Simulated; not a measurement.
# Spin waves in LiVSi₂O₆

LiVSi₂O₆, monoclinic, space group C2/c (No. 15), a = 9.630 Å, b = 8.585 Å, c = 5.308 Å and β = 109.7°. Magnons computed with PBEsol with a Hubbard term (U − J = 3.2 eV on V, a chosen value on which the result depends), from exchange couplings between the atomic moments.

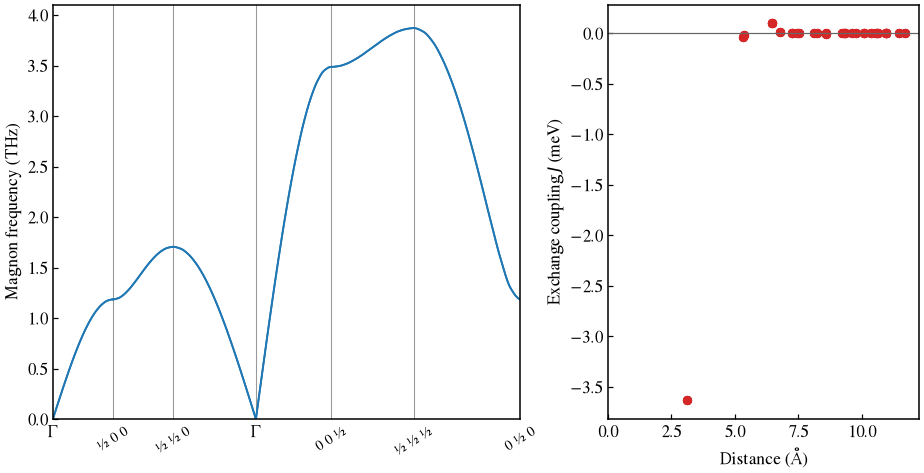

The order computed is antiferromagnetic, with moments of 1.48 μB on V. It is the lowest of the few orders that were tried for this material, which needn't be the order found in nature. Two branches, one for each magnetic atom of the cell and coinciding, reach up to 3.87 THz, at (½, ½, ½). From Γ towards (½, 0, 0) the energy starts out roughly in proportion to the wavevector, as it should in an antiferromagnet. The right-hand panel shows the strongest couplings. The largest, −3.6 meV between V atoms 3.11 Å apart, favours antiparallel moments. Energies are minus the sum of J e·e′ over all pairs, each counted twice, with unit vectors e. Points other than Γ are given in units of the reciprocal lattice vectors of the primitive cell, not of the conventional one whose lattice constants stand above. The energy of a magnon is set by couplings divided by the moment that turns. Here that is 2.0 μB an atom, more than the 1.5 μB inside the region counted as the atom: part of the spin density lies outside it. Spin–orbit coupling, which would open a small gap at Γ, is left out.

The run (SCF, exchange couplings and bands, from a saved state, PBEsol+U, spin-polarised, LiVSi2O6, 20 atoms, k-mesh 4×4×6, cutoff 420 eV) took 22 s on 1 × NVIDIA GB200 (shared by up to 2 runs) with 32 threads of Arm Neoverse V2, shared host. The earlier runs whose files it reads are not counted.
